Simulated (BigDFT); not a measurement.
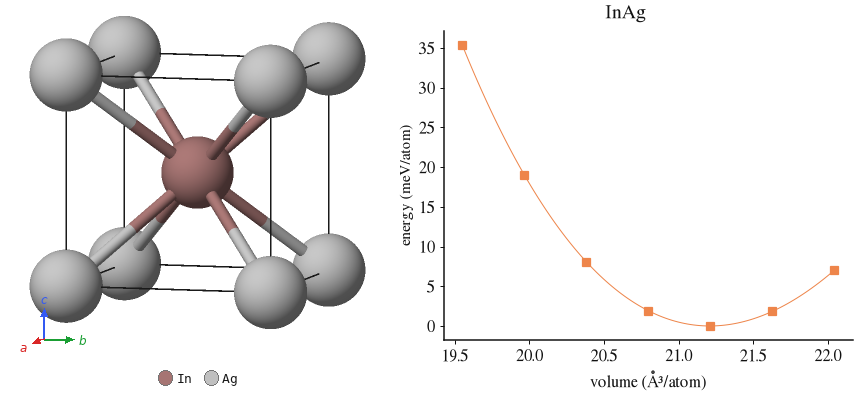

The plot gives the computed energy against volume for InAg, space group Pm-3m (No. 221). The conventional cell is drawn beside the plot.

The given structure:
```
CELL_PARAMETERS angstrom
3.46479 0.00000 0.00000
0.00000 3.46479 0.00000
0.00000 0.00000 3.46479
ATOMIC_POSITIONS crystal
In 0.50000 0.50000 0.50000
Ag 0.00000 0.00000 0.00000
```

Calculation (BigDFT 1.9.6): DFT in wavelets with pseudopotentials, no spin polarisation; energies at scaled volumes of the given cell, shape and fractions fixed, counted from the fit's minimum, third-order Birch-Murnaghan fit. Level: PBE.

k mesh 3×3×3; occupations Fermi–Dirac; smearing width 0.05 eV; potentials GTH PBE; program settings supercell 1,0,0,0,1,0,0,0,1, grid points 14,14,14.

This calculation gives: equilibrium volume 21.21 Å³/atom and bulk modulus 74.0 GPa.

Now Ag is replaced by Rh on all its sites, which gives InRh in the same structure. How do these quantities change?

The equilibrium volume falls from 21.21 to 16.91 Å³/atom (−20 %) and the bulk modulus rises from 74.0 to 162.0 GPa (+119 %).

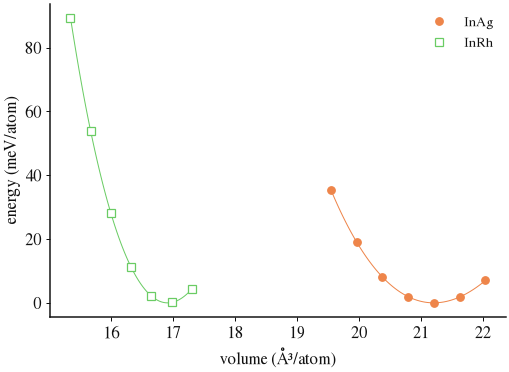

The two results together.

For both, limits of the calculation: coarse mesh.

V0 and the bulk modulus come from third-order Birch–Murnaghan fits.

Of two timed runs behind this (PBE equation of state), the shorter took 4.2 min of wall time and the longer 5.5 min, on one thread of AMD EPYC 7R13 (Zen 3) or Intel Xeon 6975P-C (Granite Rapids). Launch command: `OMP_NUM_THREADS=1 bigdft`. The hosts were shared with other jobs.
